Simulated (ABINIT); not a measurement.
Run report: ScIr, optical-spectrum calculation (part 1 of 2)

- system: ScIr (Pm-3m, 2 atoms in the cell)
- method: Kohn-Sham DFT of a periodic cell, LDA, spin-orbit coupling, HGH LDA, no spin polarisation (ABINIT 10.8.3)

The structure derives from an entry of the Crystallography Open Database.

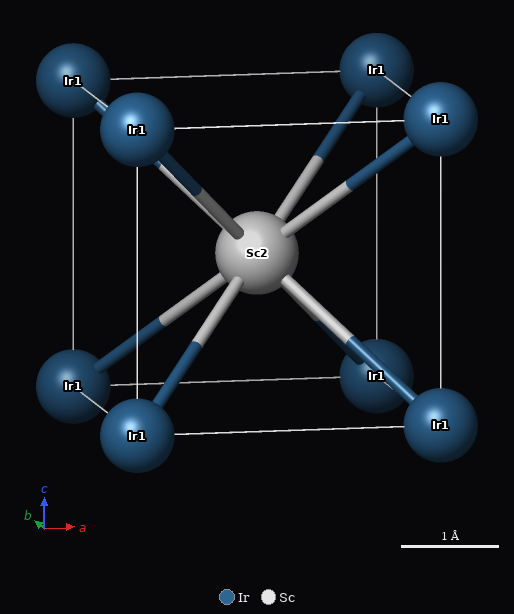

The structure (ball-and-stick view of the cell of the calculation, seen slightly off an axis; atoms are numbered from 1 in the order of the input). An atom can appear more than once, as a periodic image.

### The input
```
ndtset 3

pp_dirpath "./"
pseudos "Ir.hgh, Sc.hgh"

structure "poscar:POSCAR"
natom 2

ecut 27.0

ngkpt 12 12 12
nshiftk 1
shiftk 0.5 0.5 0.5
istwfk *1

ixc 7

occopt 3
tsmear 0.2 eV

nspinor 2
nspden 1
so_psp 2*1

nstep 80

iomode 3
prteig 0
prtebands 0

nband1 20
tolvrs1 1.0e-12
prtden1 1
prtwf1 0
kptopt1 1

iscf2 -3
getden2 1
nband2 32
nbdbuf2 4
tolwfr2 1.0e-12
nstep2 120
prtden2 0
kptopt2 1

optdriver3 8
wfk_task3 "wfk_optics_fullbz"
getwfk3 2
nband3 28
kptopt3 1
prtevk3 1
inclvkb3 2
```

### File POSCAR
```
ScIr
1.0
    3.2060000000      0.0000000000      0.0000000000
    0.0000000000      3.2060000000      0.0000000000
    0.0000000000      0.0000000000      3.2060000000
Ir Sc
1 1
Direct
    0.0000000000      0.0000000000      0.0000000000  Ir
    0.5000000000      0.5000000000      0.5000000000  Sc
```

### File optic.abi
```
&FILES
 ddkfile_1 = 'runo_DS3_1_EVK.nc',
 ddkfile_2 = 'runo_DS3_2_EVK.nc',
 ddkfile_3 = 'runo_DS3_3_EVK.nc',
 wfkfile = 'runo_DS3_WFK.nc'
/
&PARAMETERS
 broadening = 0.003675,
 domega = 0.002,
 maxomega = 0.8,
 scissor = 0.000000,
 tolerance = 0.002
/
&COMPUTATIONS
 num_lin_comp = 1,
 lin_comp = 11,
 num_nonlin_comp = 0
/
```

Command:
```bash
abinit run.abi > log 2>&1
optic optic.abi > optic.log 2>&1
```

### Output
```
.Version 10.8.3 of ABINIT
 DATASET    1 : space group Pm -3 m (#221); Bravais cP (primitive cubic)
================================================================================
 Values of the parameters that define the memory need for DATASET  1.
     intxc =       0    ionmov =       0      iscf =       7    lmnmax =      10
     lnmax =      10     mgfft =      30  mpssoang =       5    mqgrid =    3001
     natom =       2  nloc_mem =       1    nspden =       1   nspinor =       2
    nsppol =       1      nsym =      48    n1xccc =       0    ntypat =       2
    occopt =       3   xclevel =       1
       mpw =        1501          nfft =       27000          nkpt =          56
================================================================================
================================================================================

 DATASET    2 : space group Pm -3 m (#221); Bravais cP (primitive cubic)
================================================================================
 Values of the parameters that define the memory need for DATASET  2.
     intxc =       0    ionmov =       0      iscf =      -3    lmnmax =      10
     lnmax =      10     mgfft =      30  mpssoang =       5    mqgrid =    3001
     natom =       2  nloc_mem =       1    nspden =       1   nspinor =       2
    nsppol =       1      nsym =      48    n1xccc =       0    ntypat =       2
    occopt =       3   xclevel =       1
       mpw =        1501          nfft =       27000          nkpt =          56
================================================================================
================================================================================

 DATASET    3 : space group Pm -3 m (#221); Bravais cP (primitive cubic)
================================================================================
 Values of the parameters that define the memory need for DATASET  3.
     intxc =       0    ionmov =       0      iscf =       7    lmnmax =      10
     lnmax =      10     mgfft =      30  mpssoang =       5    mqgrid =    3001
     natom =       2  nloc_mem =       1    nspden =       1   nspinor =       2
    nsppol =       1      nsym =      48    n1xccc =       0    ntypat =       2
    occopt =       3   xclevel =       1
       mpw =        1501          nfft =       27000          nkpt =          56
================================================================================
================================================================================

--------------------------------------------------------------------------------
------------- Echo of variables that govern the present computation ------------
--------------------------------------------------------------------------------
 -outvars: echo values of preprocessed input variables --------
            acell      1.0000000000E+00  1.0000000000E+00  1.0000000000E+00 Bohr
              amu      1.92220000E+02  4.49559100E+01
             ecut      2.70000000E+01 Hartree
           getden1          0
           getden2          1
           getden3          0
           getwfk1          0
           getwfk2          0
           getwfk3          2
             iscf1          7
             iscf2         -3
             iscf3          7
              ixc           7
           jdtset        1    2    3
                       outvar_i_n : Printing only first  50 k-points.
         kptrlatt       12    0    0      0   12    0      0    0   12
          kptrlen      7.27015435E+01
            natom           2
            nband1         20
            nband2         32
            nband3         28
           nbdbuf1          0
           nbdbuf2          4
           nbdbuf3          0
           ndtset           3
            ngfft          30      30      30
             nkpt          56
          nspinor           2
            nstep1         80
            nstep2        120
            nstep3         80
             nsym          48
           ntypat           2
                       prtocc : prtvol=0, do not print more k-points.
                       prtocc : prtvol=0, do not print more k-points.
                       prtocc : prtvol=0, do not print more k-points.
           occopt           3
        optdriver1          0
        optdriver2          0
        optdriver3          8
           prtden1          1
           prtden2          0
           prtden3          1
        prtebands           0
           prteig           0
           prtevk1          0
           prtevk2          0
           prtevk3          1
            prtwf1          0
            prtwf2          1
            prtwf3          1
            rprim      6.0584619597E+00  0.0000000000E+00  0.0000000000E+00
                       0.0000000000E+00  6.0584619597E+00  0.0000000000E+00
                       0.0000000000E+00  0.0000000000E+00  6.0584619597E+00
           shiftk      5.00000000E-01  5.00000000E-01  5.00000000E-01
          spgroup         221
           tolvrs1     1.00000000E-12
           tolvrs2     0.00000000E+00
           tolvrs3     0.00000000E+00
           tolwfr1     0.00000000E+00
           tolwfr2     1.00000000E-12
           tolwfr3     0.00000000E+00
           tsmear      7.34986444E-03 Hartree
            typat      1  2
         wfk_task1          0
         wfk_task2          0
         wfk_task3          7
                       outvars : Printing only first  50 k-points.
           xangst      0.0000000000E+00  0.0000000000E+00  0.0000000000E+00
                       1.6030000000E+00  1.6030000000E+00  1.6030000000E+00
            xcart      0.0000000000E+00  0.0000000000E+00  0.0000000000E+00
                       3.0292309798E+00  3.0292309798E+00  3.0292309798E+00
             xred      0.0000000000E+00  0.0000000000E+00  0.0000000000E+00
                       5.0000000000E-01  5.0000000000E-01  5.0000000000E-01
            znucl       77.00000   21.00000

================================================================================

 chkinp: Checking input parameters for consistency, jdtset=   1.

 chkinp: Checking input parameters for consistency, jdtset=   2.

 chkinp: Checking input parameters for consistency, jdtset=   3.

================================================================================
== DATASET  1 ==================================================================

--- !DatasetInfo
iteration_state: {dtset: 1, }
dimensions: {natom: 2, nkpt: 56, mband: 20, nsppol: 1, nspinor: 2, nspden: 1, mpw: 1501, }
cutoff_energies: {ecut:  27.0, pawecutdg:  -1.0, }
electrons: {nelect:   1.20000000E+01, charge:   0.00000000E+00, occopt:   3.00000000E+00, tsmear:   7.34986444E-03, }
meta: {optdriver: 0, ionmov: 0, optcell: 0, iscf: 7, paral_kgb: 0, }
...

 Exchange-correlation functional for the present dataset will be:
  LDA: Perdew-Wang 92 LSD fit to Ceperley-Alder data - ixc=7
  J.P.Perdew and Y.Wang, PRB 45, 13244 (1992)

 Real(R)+Recip(G) space primitive vectors, cartesian coordinates (Bohr,Bohr^-1):
 R(1)=  6.0584620  0.0000000  0.0000000  G(1)=  0.1650584  0.0000000  0.0000000
 R(2)=  0.0000000  6.0584620  0.0000000  G(2)=  0.0000000  0.1650584  0.0000000
 R(3)=  0.0000000  0.0000000  6.0584620  G(3)=  0.0000000  0.0000000  0.1650584
 Unit cell volume ucvol=  2.2237561E+02 bohr^3
 Angles (23,13,12)=  9.00000000E+01  9.00000000E+01  9.00000000E+01 degrees

 getcut: wavevector=  0.0000  0.0000  0.0000  ngfft=  30  30  30
         ecut(hartree)=     27.000   => boxcut(ratio)=   2.11696

--- Pseudopotential description ------------------------------------------------
- pspini: atom type   1  psp file is ./Ir.hgh
  77.00000   9.00000     10605                znucl, zion, pspdat
    3    1    2    0      2001   0.00000      pspcod,pspxc,lmax,lloc,mmax,r2well

 pspatm : COMMENT -
  the projectors are not normalized,
  so that the KB energies are not consistent with
  definition in PRB44, 8503 (1991).
  However, this does not influence the results obtained hereafter.

- pspini: atom type   2  psp file is ./Sc.hgh
  21.00000   3.00000     10605                znucl, zion, pspdat
    3    1    2    0      2001   0.00000      pspcod,pspxc,lmax,lloc,mmax,r2well

 pspatm : COMMENT -
  the projectors are not normalized,
  so that the KB energies are not consistent with
  definition in PRB44, 8503 (1991).
  However, this does not influence the results obtained hereafter.

   9.39657616E+02                                ecore*ucvol(ha*bohr**3)
--------------------------------------------------------------------------------

================================================================================

--- !BeginCycle
iteration_state: {dtset: 1, }
solver: {iscf: 7, nstep: 80, nline: 4, wfoptalg: 0, }
tolerances: {tolvrs: 1.00E-12, }
...

     iter   Etot(hartree)      deltaE(h)  residm     vres2
 ETOT  1  -21.386241617129    -2.139E+01 2.783E-01 1.950E+03
 ETOT  2  -19.122929352495     2.263E+00 1.198E-01 8.265E+03
 ETOT  3  -22.149953054833    -3.027E+00 3.609E-02 2.090E+02
 ETOT  4  -22.205569226277    -5.562E-02 2.953E-02 5.796E+01
 ETOT  5  -22.214426060321    -8.857E-03 2.930E-02 2.294E+01
 ETOT  6  -22.223242206741    -8.816E-03 1.575E-02 4.009E-01
 ETOT  7  -22.223507892733    -2.657E-04 8.930E-03 1.073E-01
 ETOT  8  -22.223547300658    -3.941E-05 7.881E-03 4.966E-02
 ETOT  9  -22.223565650844    -1.835E-05 7.931E-03 3.336E-03
 ETOT 10  -22.223566402467    -7.516E-07 4.722E-03 1.377E-03
 ETOT 11  -22.223566998449    -5.960E-07 3.036E-03 1.085E-05
 ETOT 12  -22.223567011053    -1.260E-08 1.043E-02 3.529E-06
 ETOT 13  -22.223567014618    -3.565E-09 3.529E-03 4.810E-08
 ETOT 14  -22.223567015364    -7.458E-10 6.874E-03 1.029E-07
 ETOT 15  -22.223567015726    -3.624E-10 1.425E-03 1.795E-09
 ETOT 16  -22.223567015865    -1.390E-10 1.572E-03 1.713E-09
 ETOT 17  -22.223567015937    -7.168E-11 6.949E-04 2.834E-10
 ETOT 18  -22.223567015975    -3.873E-11 3.209E-03 2.994E-11
 ETOT 19  -22.223567015998    -2.290E-11 9.469E-04 7.773E-12
 ETOT 20  -22.223567016013    -1.474E-11 3.471E-03 2.230E-12
 ETOT 21  -22.223567016023    -9.912E-12 8.028E-04 6.214E-14

 At SCF step   21       vres2   =  6.21E-14 < tolvrs=  1.00E-12 =>converged.

 Cartesian components of stress tensor (hartree/bohr^3)
  sigma(1 1)=  3.16770771E-04  sigma(3 2)=  0.00000000E+00
  sigma(2 2)=  3.16770771E-04  sigma(3 1)=  0.00000000E+00
  sigma(3 3)=  3.16770771E-04  sigma(2 1)=  0.00000000E+00
```

Run time: the ABINIT run behind this (2 atoms in its input) took 8.8 min (wall time) on one thread of Arm Neoverse V2. The host was shared, so the time is rough.
